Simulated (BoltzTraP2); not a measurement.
# BaO: Seebeck coefficient across the gap

BaO, hexagonal, space group P6₃/mmc (No. 194), with a = 4.448 Å and c = 5.460 Å. Bands from the unnamed code with LDA, interpolated and summed by BoltzTraP2 with a constant relaxation time.

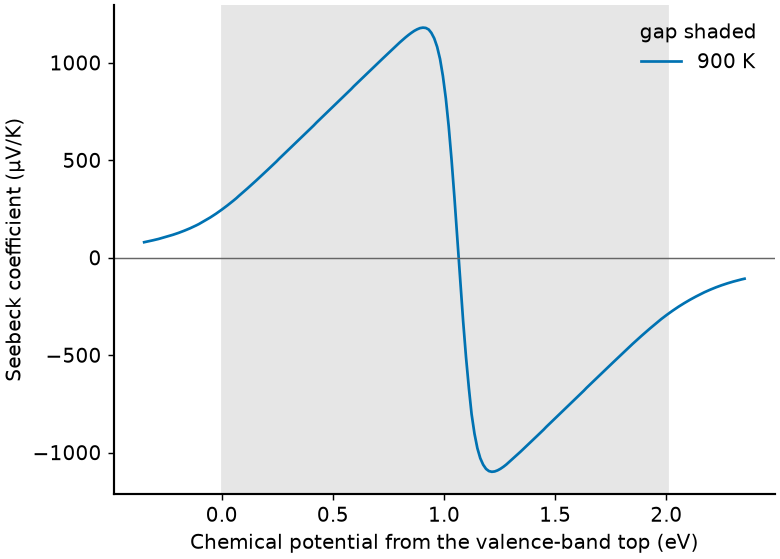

At 900 K S reaches 1181 µV/K on the hole side of the gap and −1098 µV/K on the electron side. It passes through zero at 1.07 eV, where the parts of holes and electrons cancel, close to the middle of the gap. The rule of Goldsmid and Sharp, E_g ≈ 2e|S|T at the largest |S|, gives 2.13 eV; the gap of these bands is 2.01 eV. LDA tends to make gaps too small, and the peaks with them. BaO normally takes another structure (Fm3̄m).

Values given without a source come from calculations.

Measured cost of this study's runs, whether or not they are used above (LDA, BaO, 4 atoms), all on 2 threads of Arm Neoverse V2, shared host:

| program | run | k-mesh | cutoff | dense mesh | wall time |
| --- | --- | --- | --- | --- | --- |
| unnamed code | cell relaxation | 9×9×6 | 420 eV | – | 9.6 s |
| unnamed code | SCF, dense-mesh levels and bands, from a saved state | 9×9×6 | 420 eV | 18×18×12 | 13 s |
| BoltzTraP2 | BoltzTraP2 interpolation and integration | – | – | 18×18×12 | 4.4 s |
